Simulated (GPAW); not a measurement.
# The band structure of BP

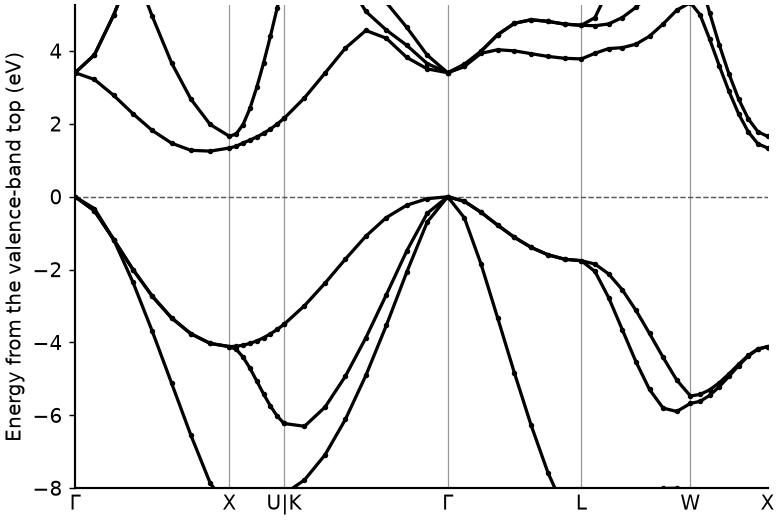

BP, cubic, space group F4̄3m (No. 216); a = 4.538 Å. The plot shows bands taken from a PBE calculation by GPAW (a plane-wave cutoff of 600 eV). Dots are the computed points. Zero is the top of the valence band.

On the lines shown, the highest filled state is at Γ, the lowest empty one between X and Γ (about 12 % of the way from X). That makes an indirect gap of 1.25 eV. Vertical transitions start at 3.41 eV, at Γ. PBE as a rule gives too small a gap, so the measured one is probably larger.

| point | highest filled (eV) | lowest empty (eV) | difference (eV) |
| --- | --- | --- | --- |
| Γ | 0.00 | 3.41 | 3.41 |
| X | −4.11 | 1.34 | 5.45 |
| U | −3.50 | 2.15 | 5.65 |
| K | −3.50 | 2.15 | 5.65 |
| L | −1.76 | 3.78 | 5.54 |
| W | −5.47 | 5.33 | 10.80 |

Some of these levels lie outside the frame of the plot.

Wall times in the study that this comes from, which may hold more runs than are used here (GPAW, PBE, BP, 2 atoms, cutoff 600 eV), all on 4 MPI ranks of Intel Xeon 6975P-C (Granite Rapids), shared host:

| run | k-mesh | wall time |
| --- | --- | --- |
| SCF | 8×8×8 | 3.6 s |
| bands | – | 3.6 s |

Each time is that of one step. Some steps read the files of earlier runs, which need not all be listed here.
